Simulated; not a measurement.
# Neighbours in NaVF₃, shell by shell

NaVF₃, tetragonal, space group I4/mcm (No. 140), with a = 5.549 Å and c = 8.092 Å. Cell and atoms were relaxed with PBEsol.

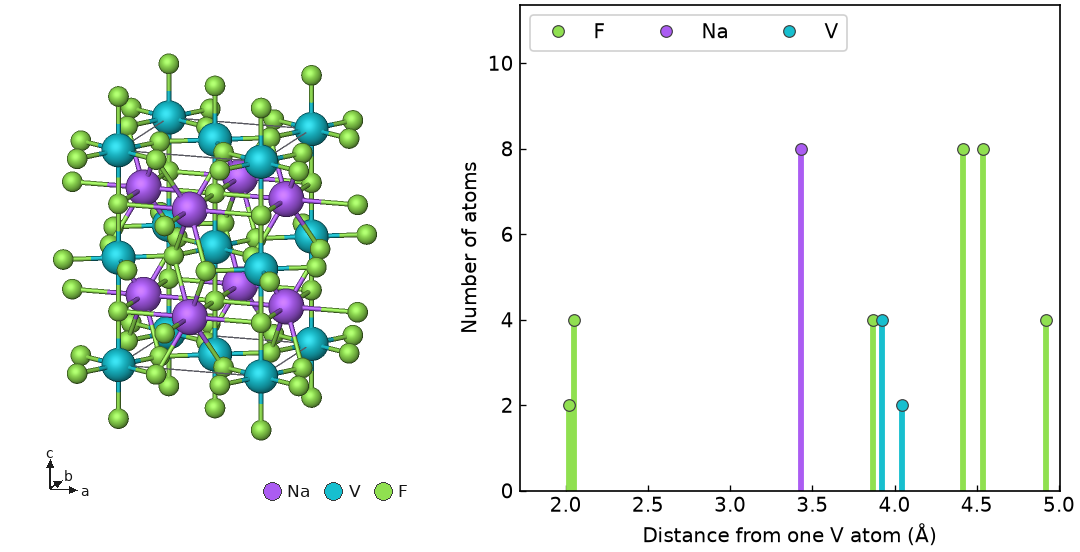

Counting outward from one V, the atoms come in shells: 2 F at 2.02 Å, 4 F at 2.05 Å, 8 Na at 3.43 Å and 4 F at 3.87 Å. A pair distribution function has its peaks at these distances, each broadened by the atoms' motion. The nearest other V atoms lie 3.92 Å away, 1.94 times as far as the first shell.

| distance (Å) | element | atoms |
| --- | --- | --- |
| 2.023 | F | 2 |
| 2.049 | F | 4 |
| 3.434 | Na | 8 |
| 3.868 | F | 4 |
| 3.924 | V | 4 |
| 4.046 | V | 2 |
| 4.415 | F | 8 |
| 4.535 | F | 8 |
| 4.922 | F | 4 |

The run says nothing on whether this crystal structure is the stable one.

Cost of the run (cell relaxation, PBEsol, spin-polarised, NaVF3, 10 atoms, k-mesh 10×10×10, cutoff 420 eV): 72 s of wall time on 4 threads of Arm Neoverse V2, shared host.
